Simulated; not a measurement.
# Which axis? Three views of Li₂Si₂O₅

Li₂Si₂O₅ in the orthorhombic space group Ccc2; a = 5.735 Å, b = 14.504 Å and c = 4.726 Å. The picture shows the structure after relaxing cell and atoms with LDA.

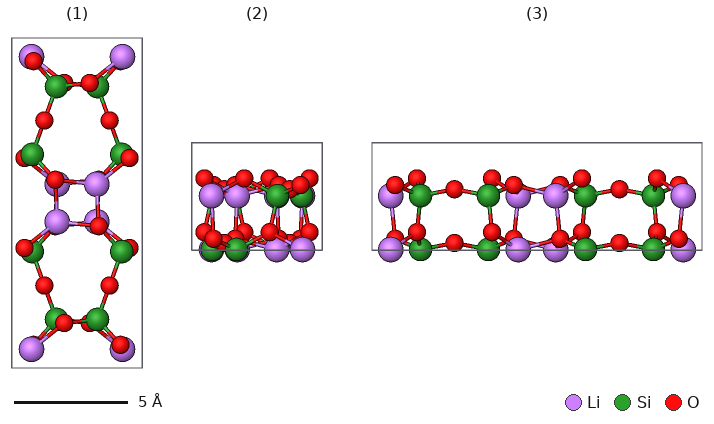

## Questions

1. Panel (1) looks down which axis?
2. Panel (2) looks down which axis?
3. Panel (3) looks down which axis?

## Answers

1. Down c: its outline is spanned by a and b (5.73 by 14.50 Å), which the scale bar confirms.
2. Down b: its outline is spanned by a and c (5.73 by 4.73 Å), which the scale bar confirms.
3. Down a: its outline is spanned by b and c (14.50 by 4.73 Å), which the scale bar confirms.

Measured cost: 21 s on 4 threads of Arm Neoverse V2, shared host (cell relaxation, LDA, Li2Si2O5, 18 atoms, k-mesh 3×3×4, cutoff 420 eV).
